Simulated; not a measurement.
# Optical response of KF

Carobbiite (KF), cubic, space group Fm3̄m (No. 225), with a = 5.308 Å. The response was computed with PBEsol, from independent transitions between the bands, on a mesh of 12 × 12 × 12 k-points with the bands interpolated in between, with Gaussian lines of 0.17 eV full width.

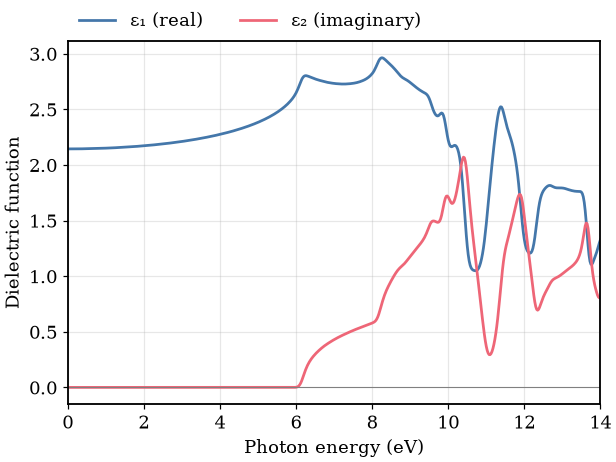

With the ions held still, the dielectric constant at zero frequency is 2.14; its root, 1.46, is the refractive index between the lattice vibrations and the gap. ε₂ is largest at 10.4 eV, where it reaches 2.07, with further clear peaks at 11.9 and 13.6 eV. ε₁ stays positive throughout the range shown. The smallest vertical gap is 6.15 eV; what little ε₂ shows below it comes from the line width.

No excitons are included, and in a crystal with so wide a gap they dominate the measured onset. Local fields are left out too. The gap of PBEsol is as a rule too small: direct transitions that show just above it here may need more energy in the real crystal.

Run time: 4.3 s on 4 threads of Arm Neoverse V1, shared host (SCF, optical response and bands, PBEsol, KF, 2 atoms, k-mesh 7×7×7, cutoff 420 eV, dense mesh 12×12×12).
